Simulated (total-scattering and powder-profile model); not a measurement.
# Peak widths in the powder pattern of ZnSO₄: size and strain

ZnSO₄ (space group Pnma, No. 62), a = 8.604 Å, b = 6.746 Å and c = 4.774 Å. The lines were simulated for Mo Kα₁ and Kα₂ radiation with everything equal but the crystallites: large ones, ones of 100 nm and 30 nm, and ones with a microstrain of 0.2 %. The left panel shows the shape that the simulation gives one line, without its neighbours; the right one shows the widths of all lines. All widths are those of the Kα₁ line alone; the Kα₂ line beside it widens the peak that is measured.

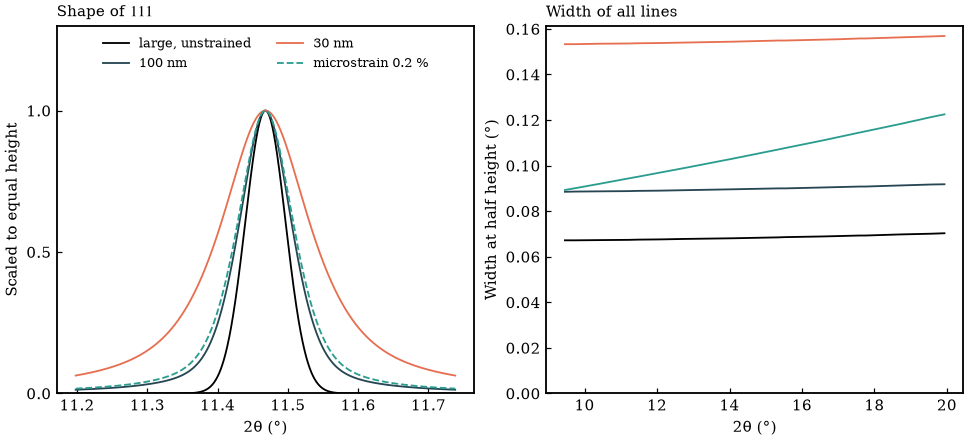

(111) at 11.5° is 0.068° wide for large, unstrained crystallites, which is the instrument's share, and 0.154° for crystallites of 30 nm. Scherrer's formula D = 0.9λ/(β cos θ), with the difference of 0.086° as β, gives 43 nm against the 30 nm put in; the two widths don't simply add, since the instrument's part is Gaussian and that of the size Lorentzian. Microstrain, a spread of the lattice constants, broadens lines by 4ε tan θ and so acts most at high angles (0.089° to 0.122° wide over this range at 0.2 %), while the size broadens them by 1/cos θ, nearly evenly at low angles. That difference tells the two apart.
